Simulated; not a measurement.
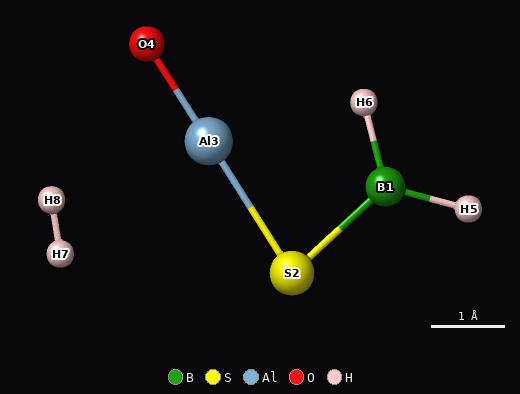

*The structure (ball-and-stick view, seen on its broad side; atoms are numbered from 1 in the order of the input). Sticks mark near contacts.*

Bond lengths as drawn: Al–O 1.60 Å, Al–S 2.17 Å, B–H 1.19 to 1.22 Å, B–S 1.78 Å and H–H 0.76 Å.

Single-point calculation, with input and output: AlBH4SO

- system: AlBH4SO
- method: RKS r2SCAN-D4/def2-TZVPP

The geometry comes from this level: PBE0-D4/def2-TZVP.

### Input
```yaml
crystal:
  periodic: [false, false, false]
  atoms:
    - {symbol: B, position_ang: [-0.591477, 1.583236, 0.118188]}
    - {symbol: S, position_ang: [0.996914, 1.231011, -0.610875]}
    - {symbol: Al, position_ang: [0.360256, -0.748041, 0.013711]}
    - {symbol: O, position_ang: [-0.071448, -2.201406, 0.515935]}
    - {symbol: H, position_ang: [-1.034344, 2.684992, 0.158874]}
    - {symbol: H, position_ang: [-1.248493, 0.672393, 0.588456]}
    - {symbol: H, position_ang: [2.084099, -1.681315, -1.738515]}
    - {symbol: H, position_ang: [1.703467, -2.183165, -1.319391]}
basis:
  gaussian: {orbitals: def2-TZVPP}
hamiltonian: {xc: r2scan, dispersion: d4}
```

Command:
```bash
dft run in.yaml --threads 2 --pin off --events-out ev --progress --plain --max-ram 4352MiB
```

### Log
```
Functional definition: r2SCAN
  name "r2SCAN"
  cite "Furness, Kaplan, Ning, Perdew & Sun, J. Phys. Chem. Lett. 11, 8208 (2020) doi:10.1021/acs.jpclett.0c02405"
  cite "Furness, Kaplan, Ning, Perdew & Sun, J. Phys. Chem. Lett. 11, 9248 (2020) doi:10.1021/acs.jpclett.0c03077"
  parent r2scan
  parameter k0 = 0.174
  parameter k1 = 0.065
  parameter a1 = 4.9479
  exchange = r2scan_x(k0 = k0, k1 = k1, a1 = a1)
  correlation = r2scan_c
1109 factors; their error is unknown
mean field evaluation 1: about -20206.1145 eV, gradient 8.2e1 eV
mean field evaluation 2: about -19993.7556 eV, gradient 1.8e2 eV
mean field evaluation 4: about -20217.0838 eV, gradient 3.2e1 eV
mean field evaluation 8: about -20219.8072 eV, gradient 1.2e0 eV
mean field evaluation 16: about -20219.7945 eV, gradient 2.9e-4 eV
mean field -20219.79446284 eV, -743.0637410405 hartree, gradient 6.6e-5 eV, S^2 0.000000; 0 other end points of the search recorded, 0 dependent functions left out
reference -20219.79447671 eV, -743.0637415503 hartree; 23, 23 occupied and 179, 179 virtual orbitals, 1109 factors
Total energy: -20219.83513098 eV, -743.0652355670 hartree
```

### Key numbers

- outcome: converged
- total energy: −20219.8351 eV
- mean-field energy: −20219.7945 eV
- dispersion energy: −0.0407 eV
- SCF solution under orbital rotations: stable
- hardware: 2 threads of Arm Neoverse V1, 23 GiB of memory available, shared host
- wall time: 10 s (CPU time 16 s)
- peak memory: 0.24 GiB
